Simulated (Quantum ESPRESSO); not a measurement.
# AlN (P6_3mc): zone-centre phonons

Which modes does AlN (P6_3mc) have at the zone centre?

Calculated with Quantum ESPRESSO 7.5; DFT LDA, scalar-relativistic, plane waves, PseudoDojo norm-conserving pseudopotentials.

**Measured values to reproduce.**

“Electronic structure and chemical bonding anisotropy investigation of wurtzite AlN” (2011, arxiv:1112.6088) quotes from earlier work for AlN, wurtzite (literature value): lattice constant a (a lattice parameter, reported experimental value) 3.111 Å [Literature experimental value cited in the paper's theory part].

“Bond-bending modes and stability of tetrahedral semiconductors under high pressure: a puzzle of AlN” (2003, arxiv:cond-mat/0301045) reports for AlN, wurtzite, by Raman, backscattering, 514.5 nm (20 um thick crystal grown on sapphire by vapor phase epitaxy, 300 K): Raman mode (E2(low), bond-bending E2^1) 249 cm⁻¹; Raman mode (A1(TO)) 610 cm⁻¹; Raman mode (E2(high), E2^2) 657 cm⁻¹; Raman mode (E1(TO)) 669 cm⁻¹.

Report form: the programs' logs are mostly left out.

The database entry behind the starting cell differs from later determinations by our own check (inner coordinate u about 0.002 short), so it need not match the best structure at ambient conditions.

### Step 1. The structure

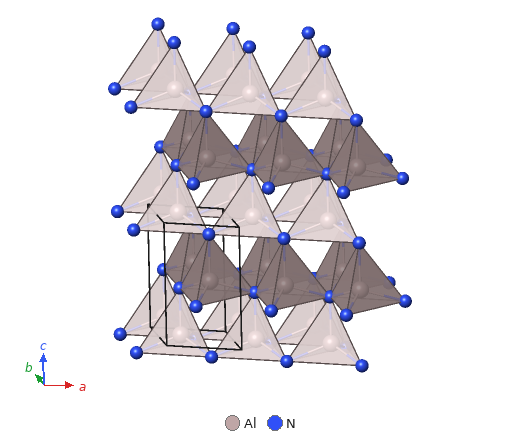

The starting structure, seen slightly off an axis (aluminium light grey, nitrogen blue). 3×2×2 cells are drawn. Some periodic images of atoms are drawn too.

As a file:

```cif
data_structure
_symmetry_space_group_name_H-M 'P 1'
_symmetry_Int_Tables_number 1
_cell_length_a 3.1130
_cell_length_b 3.1130
_cell_length_c 4.9810
_cell_angle_alpha 90.000
_cell_angle_beta 90.000
_cell_angle_gamma 120.000
_cell_volume 41.80
loop_
_atom_site_label
_atom_site_type_symbol
_atom_site_fract_x
_atom_site_fract_y
_atom_site_fract_z
_atom_site_occupancy
Al1 Al 0.33333 0.66667 0.00000 1
Al2 Al 0.66667 0.33333 0.50000 1
N3 N 0.33333 0.66667 0.38000 1
N4 N 0.66667 0.33333 0.88000 1
```

### Step 2. A first look

A cheap run with smearing and empty bands tells whether the crystal has a gap, which decides between fixed occupations and smearing later on.

The input, probe.in:

```
 &control
    calculation='scf',
    prefix='x',
    outdir='./tmp',
    pseudo_dir='./pseudo',
    tprnfor=.true.,
    tstress=.true.,
    verbosity='high',
 /
 &system
    ibrav=4,
    celldm(1)=5.88271743,
    celldm(3)=1.60006425,
    nat=4,
    ntyp=2,
    ecutwfc=92.0,
    occupations='smearing',
    smearing='gaussian',
    degauss=0.01,
 /
 &electrons
    conv_thr=1.0d-07,
    mixing_beta=0.7,
    electron_maxstep=100,
 /
ATOMIC_SPECIES
 Al     26.9815  Al.upf
 N      14.0070  N.upf
ATOMIC_POSITIONS crystal
 Al     0.333333330   0.666666670   0.000000000
 Al     0.666666670   0.333333330   0.500000000
 N      0.333333330   0.666666670   0.380000000
 N      0.666666670   0.333333330   0.880000000
K_POINTS automatic
 6 6 4 0 0 0
```

On the command line:

```
$ OMP_NUM_THREADS=1 mpirun -n 8 pw.x -nk 8 -in probe.in > probe.out
```

Run time: 3.7 s. Hardware: 8 MPI ranks of Arm Neoverse V1, shared host; 29 s of CPU time.

Read from the output:

```
volume per atom   : 10.45 Å³
pressure          : -5.885 GPa
gap on the k-mesh : 4.256 eV
```

A gap of 4.3 eV opens on this mesh, so the crystal is taken as an insulator; the start stands at -5.9 GPa.

### Step 3. Relaxing the cell and atoms

The relaxation runs at a cutoff a fifth above that of the response, since stress converges more slowly with the basis than frequencies do. Forces and stress are brought to rest with tight thresholds.

The input, relax.in:

```
 &control
    calculation='vc-relax',
    prefix='x',
    outdir='./tmp',
    pseudo_dir='./pseudo',
    tprnfor=.true.,
    tstress=.true.,
    forc_conv_thr=2.0d-05,
    etot_conv_thr=1.0d-07,
    nstep=40,
 /
 &system
    ibrav=4,
    celldm(1)=5.88271743,
    celldm(3)=1.60006425,
    nat=4,
    ntyp=2,
    ecutwfc=110,
    occupations='fixed',
    nbnd=10,
 /
 &electrons
    conv_thr=1.0d-11,
    mixing_beta=0.7,
    electron_maxstep=100,
 /
 &ions
 /
 &cell
    press_conv_thr=0.2,
 /
ATOMIC_SPECIES
 Al     26.9815  Al.upf
 N      14.0070  N.upf
ATOMIC_POSITIONS crystal
 Al     0.333333330   0.666666670   0.000000000
 Al     0.666666670   0.333333330   0.500000000
 N      0.333333330   0.666666670   0.380000000
 N      0.666666670   0.333333330   0.880000000
K_POINTS automatic
 9 9 4 0 0 0
```

On the command line:

```
$ OMP_NUM_THREADS=1 mpirun -n 8 pw.x -nk 8 -in relax.in > relax.out
```

Run time: 38 s. Hardware: 8 MPI ranks.

Step by step:

```tsv
step	energy less that of the first step (eV)	largest force (eV/Å)	pressure (GPa)	volume (Å³)
1	0.0000	0.1141	-5.86	41.80
2	-0.0238	0.0332	0.13	40.57
3	-0.0239	0.0234	0.00	40.59
4	-0.0240	0.0117	-0.03	40.59
5	-0.0241	0.0000	-0.01	40.58
6	-0.0241	0.0002	0.00	40.58
7	-0.0239	0.0002	0.00	40.58
```

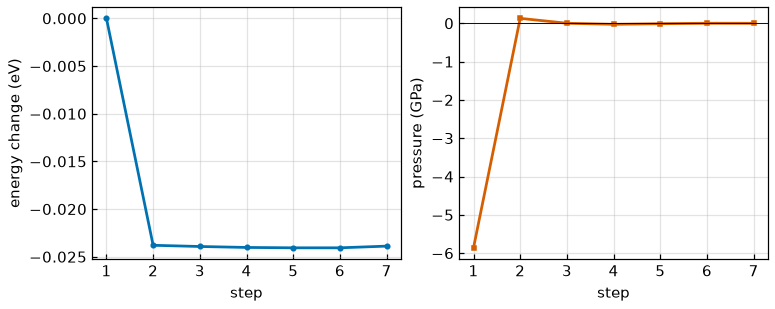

Energy and pressure along the relaxation.

```tsv
conventional cell, symmetrised	before	after	change
a (Å)	3.113	3.082	-1.0 %
b (Å)	3.113	3.082	-1.0 %
c (Å)	4.981	4.933	-1.0 %
volume (Å³/atom)	10.45	10.15	-2.9 %
```

The relaxed structure:

```
CELL_PARAMETERS angstrom
3.08203 0.00000 0.00000
-1.54101 2.66912 0.00000
0.00000 0.00000 4.93328
ATOMIC_POSITIONS crystal
Al 0.33333 0.66667 0.99902
Al 0.66667 0.33333 0.49902
N 0.33333 0.66667 0.38098
N 0.66667 0.33333 0.88098
```

The last row of the table of steps is pw.x's closing run on a basis chosen anew for the final cell, so its energy can jump.

Read from the output:

| Item | Value |
| --- | --- |
| volume per atom | 10.15 Å³ |
| pressure | 0 GPa |
| gap on the k-mesh | 4.493 eV |

The volume changes by -2.9 % from the cell with which this run began.

### Step 4. Ground state

The response is built on this ground state, so it is converged far tighter than an energy would need. With a gap, occupations are fixed, which also allows the response to an electric field.

The input, scf.in:

```
 &control
    calculation='scf',
    prefix='x',
    outdir='./tmp',
    pseudo_dir='./pseudo',
    tprnfor=.true.,
    tstress=.true.,
 /
 &system
    ibrav=4,
    celldm(1)=5.8241909,
    celldm(3)=1.6006608,
    nat=4,
    ntyp=2,
    ecutwfc=92.0,
    occupations='fixed',
    nbnd=10,
 /
 &electrons
    conv_thr=1.0d-12,
    mixing_beta=0.7,
    electron_maxstep=100,
 /
ATOMIC_SPECIES
 Al     26.9815  Al.upf
 N      14.0070  N.upf
ATOMIC_POSITIONS crystal
 Al     0.333333333   0.666666667  -0.000975694
 Al     0.666666667   0.333333333   0.499024306
 N      0.333333333   0.666666667   0.380975694
 N      0.666666667   0.333333333   0.880975694
K_POINTS automatic
 9 9 4 0 0 0
```

On the command line:

```
$ OMP_NUM_THREADS=1 mpirun -n 8 pw.x -nk 8 -in scf.in > scf.out
```

Run time: 7.1 s. Hardware: 8 MPI ranks; 56 s of CPU time.

This step gave:

| Item | Value |
| --- | --- |
| pressure | 0.01700 GPa |

The cell stands at 0.017 GPa, close enough for phonons.

### Step 5. Linear response at Γ

At q = 0 one unit cell holds all displacements; symmetry groups them into irreducible representations that are solved one by one. The response to a field gives ε∞ and the Born charges, which polar modes need.

The input, ph.in:

```
phonons
 &inputph
    prefix='x',
    outdir='./tmp',
    fildyn='g.dyn',
    tr2_ph=1.0d-18,
    epsil=.true.,
 /
0.000000000000 0.000000000000 0.000000000000
```

On the command line:

```
$ OMP_NUM_THREADS=1 mpirun -n 8 ph.x -nk 8 -in ph.in > ph.out
```

Run time: 2.1 min. Hardware: 8 MPI ranks; 17 min of CPU time.

Read from the output:

- miss of the charge sum rule: 0.002600 e
- largest acoustic frequency at the zone centre before the sum rule: 1.21 cm⁻¹
- highest optical zone-centre mode (no LO-TO term): 735.9 cm⁻¹
- lowest optical zone-centre mode: 241.6 cm⁻¹
- mean high-frequency dielectric constant: 4.419
- largest Born charge in size (third of the trace): 2.562 e

Born charge (rows field, columns displacement), before the sum rule (e), principal values of the symmetric part by kind of site:

```tsv
atom	atoms with these values	low	middle	high	mean
Al1	2	2.51	2.51	2.67	2.56
N3	2	-2.67	-2.51	-2.51	-2.56
```

In full for Al1:

```
2.51 0.00 0.00
0.00 2.51 0.00
0.00 0.00 2.67
```

High-frequency dielectric tensor:

```
4.35 0.00 0.00
0.00 4.35 0.00
0.00 0.00 4.56
```

The acoustic modes at Γ come out as far as 1.2 cm⁻¹ from zero, where they should vanish, a small numerical error; the Born charges miss their sum rule by 0.0026 e, which is good.

### Step 6. Modes with the sum rule

A rigid shift of the crystal must cost nothing, but grids and finite bases break this; the acoustic sum rule is imposed before the matrix is diagonalised again. With Born charges the intensities follow, and the static dielectric tensor.

The input, dynmat.in:

```
 &input
    fildyn='g.dyn',
    asr='crystal',
    fileig='dynmat.eig',
    lperm=.true.,
 /
```

On the command line:

```
$ dynmat.x -in dynmat.in > dynmat.out
```

Run time: 0.45 s. Hardware: 1 thread.

Numbers from this step:

```
mean static dielectric constant : 8.378
```

Unit eigenvectors of the mass-weighted matrix after the sum rule; no LO-TO term. The modes at Γ (shares of kinetic energy by element, %):

```tsv
mode	frequency (cm⁻¹)	symmetry	Al %	N %
1	0.0	acoustic	66	34
2	0.0	acoustic	66	34
3	0.0	acoustic	66	34
4	241.6	E2	71	29
5	241.6	E2	71	29
6	554.8	B1	100	0
7	625.4	A1	34	66
8	672.8	E2	29	71
9	672.8	E2	29	71
10	683.5	E1	34	66
11	683.5	E1	34	66
12	735.9	B1	0	100
```

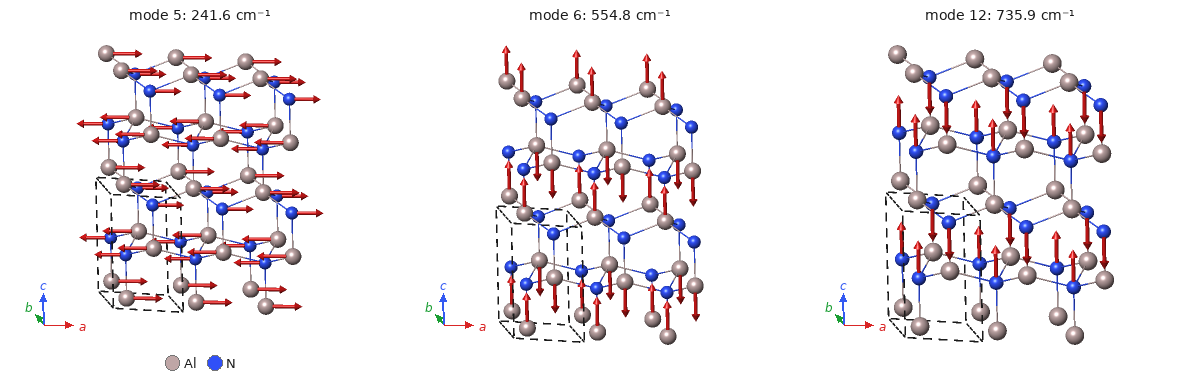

Displacement patterns of modes 5, 6 and 12 at Γ; arrows are exaggerated. 3×2×2 cells are drawn. Some periodic images of atoms are drawn too.

Degenerate modes summed, no LO-TO term. Infrared lines, with heights relative to the strongest:

```tsv
position (cm⁻¹)	lines merged	label	IR intensity, relative
242	2	E2	0.0
555	1	B1	0.0
625	1	A1	57
673	2	E2	0.0
684	2	E1	100
736	1	B1	0.0
```

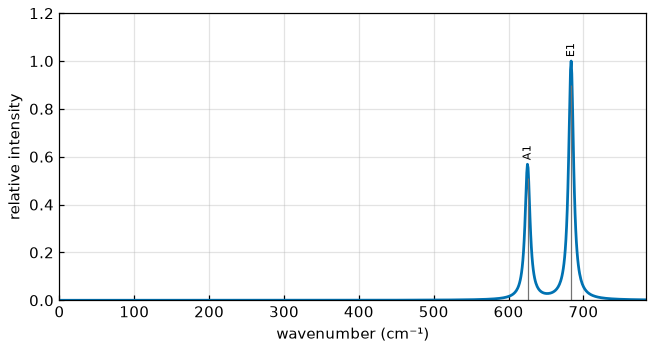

The infrared spectrum, broadened with Lorentzians of width 8 cm⁻¹; bars mark the lines.

Static dielectric tensor (ions relaxed, fixed cell):

```
7.89 0.00 0.00
0.00 7.89 0.00
0.00 0.00 9.36
```

The rule moves no optical mode by more than 0.1 cm⁻¹.

### Step 7. Modes along a direction of q (1 0 0)

A longitudinal polar mode sets up a macroscopic field that stiffens it; the term hangs on the direction from which q goes to zero.

The input, dynmat.in:

```
 &input
    fildyn='g.dyn',
    asr='crystal',
    fileig='dynmat.eig',
    q(1)=1.0,
    q(2)=0.0,
    q(3)=0.0,
 /
```

On the command line:

```
$ dynmat.x -in dynmat.in > dynmat.out
```

Elapsed: 0.45 s, on 1 thread.

Numbers from this step:

```
highest mode moved by the LO-TO term : 920.8 cm⁻¹
```

Zone-centre frequencies as printed; negative means imaginary. Modes:

```tsv
mode	frequency (cm⁻¹)
1	0
2	0
3	0
4	241.6
5	241.6
6	554.8
7	625.4
8	672.9
9	672.9
10	683.5
11	735.9
12	920.8
```

The field moves one mode, from 684 to 921 cm⁻¹; the others stay.

### Step 8. Modes along a direction of q (0 0 1)

The input, dynmat.in:

```
 &input
    fildyn='g.dyn',
    asr='crystal',
    fileig='dynmat.eig',
    q(1)=0.0,
    q(2)=0.0,
    q(3)=1.0,
 /
```

On the command line:

```
$ dynmat.x -in dynmat.in > dynmat.out
```

Elapsed: 0.45 s, on 1 thread.

Numbers from this step:

```yaml
highest_mode_moved_by_the_lo_to_term: 895.5 cm⁻¹
```

Zone-centre frequencies as printed; negative means imaginary. Modes:

```tsv
mode	frequency (cm⁻¹)
1	0
2	0
3	0
4	241.6
5	241.6
6	554.8
7	672.9
8	672.9
9	683.5
10	683.5
11	735.9
12	895.5
```

The field moves one mode, from 625 to 896 cm⁻¹; the others stay.

### Step 9. The LO-TO splitting (1 1 1)

The input, dynmat.in:

```
 &input
    fildyn='g.dyn',
    asr='crystal',
    fileig='dynmat.eig',
    q(1)=1.0,
    q(2)=1.0,
    q(3)=1.0,
 /
```

On the command line:

```
$ dynmat.x -in dynmat.in > dynmat.out
```

Run time: 0.45 s. Hardware: 1 thread.

This step gave:

```
highest mode moved by the LO-TO term : 913.2 cm⁻¹
```

Zone-centre frequencies as printed; negative means imaginary. Modes:

```tsv
mode	frequency (cm⁻¹)
1	0
2	0
3	0
4	241.6
5	241.6
6	554.8
7	644.5
8	672.9
9	672.9
10	683.5
11	735.9
12	913.2
```

The field moves 2 modes; the highest of them now lies at 913 cm⁻¹, where the highest that moved away lay at 684.

### Step 10. Results

```
space group after relaxation                                           : P6_3mc
volume per atom                                                        : 10.1 Å³
gap on the k-mesh                                                      : 4.49 eV
highest optical zone-centre mode (no LO-TO term)                       : 735.9 cm⁻¹
lowest optical zone-centre mode                                        : 241.6 cm⁻¹
highest mode moved by the LO-TO term                                   : 920.8 cm⁻¹
mean high-frequency dielectric constant                                : 4.42
largest Born charge in size (third of the trace)                       : 2.56 e
mean static dielectric constant                                        : 8.38
imaginary optical modes at the zone centre (no q mesh in this session) : none
```

In words: At the LDA level the optical modes of AlN (P6_3mc) at the zone centre (no LO-TO term) run from 242 to 736 cm⁻¹. Along the directions run, the highest mode that the macroscopic field moves lies at 921 cm⁻¹. Lattice motion raises the mean dielectric constant from 4.419 to 8.378. The Born charge of N is -2.562 e against a formal charge of -3, somewhat under it. Of the 9 optical modes, 4 are Raman active alone, 2 are silent and 3 are both infrared and Raman active. These are harmonic frequencies at zero temperature: anharmonic shifts and linewidths and thermal expansion are left out.

Comparison with the measured values:

| quantity | measured | LDA PseudoDojo norm-conserving, Quantum ESPRESSO |
| --- | --- | --- |
| lattice constant a (Å) | 3.111 | 3.082 (-0.9 %) |
| Raman mode, E2(low), bond-bending E2^1 (cm⁻¹) | 249 | 242 (-3.0 %) |
| Raman mode, A1(TO) (cm⁻¹) | 610 | 625 (+2.5 %) |
| Raman mode, E2(high), E2^2 (cm⁻¹) | 657 | 673 (+2.4 %) |
| Raman mode, E1(TO) (cm⁻¹) | 669 | 684 (+2.2 %) |

Measured values from arxiv:1112.6088 (2011) and arxiv:cond-mat/0301045 (2003).

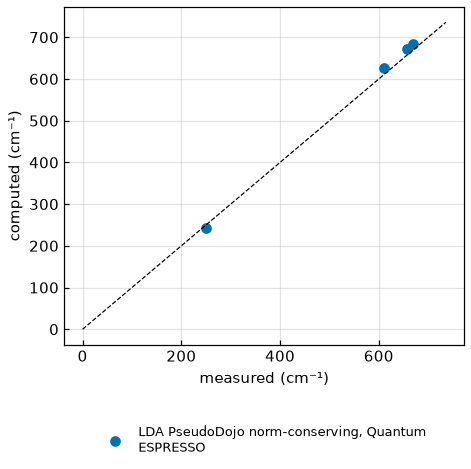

Computed against measured frequencies; the dashed line marks agreement.

Verdict: Measured modes were matched to the nearest mode of that symmetry; at LDA PseudoDojo norm-conserving, Quantum ESPRESSO, 4 of them have a partner, and the computed frequencies miss them by 2.5 % on average (mean signed +1.0 %), which is good agreement. The lattice constant a is off by -0.9 %: fair agreement. The grades are ours: good and fair within 0.7 and 1.5 % for the lattice constant a and 3 and 7 % for the Raman mode. Zero-point motion and thermal expansion (measured at up to 300 K) are not in the computed lattice constants and Raman mode.

[Host names and launcher messages were left out of these logs when they were recorded.]

[Logs are printed without paths, hosts, clocks, repeated set-up lines and the standing remarks that a program may print on its own settings, such as how far it seeks lower states.]

[Hosts, paths, dates, database ids (printed as entryN), source tags and the programs' standing remarks are cut or masked in the printed files.]
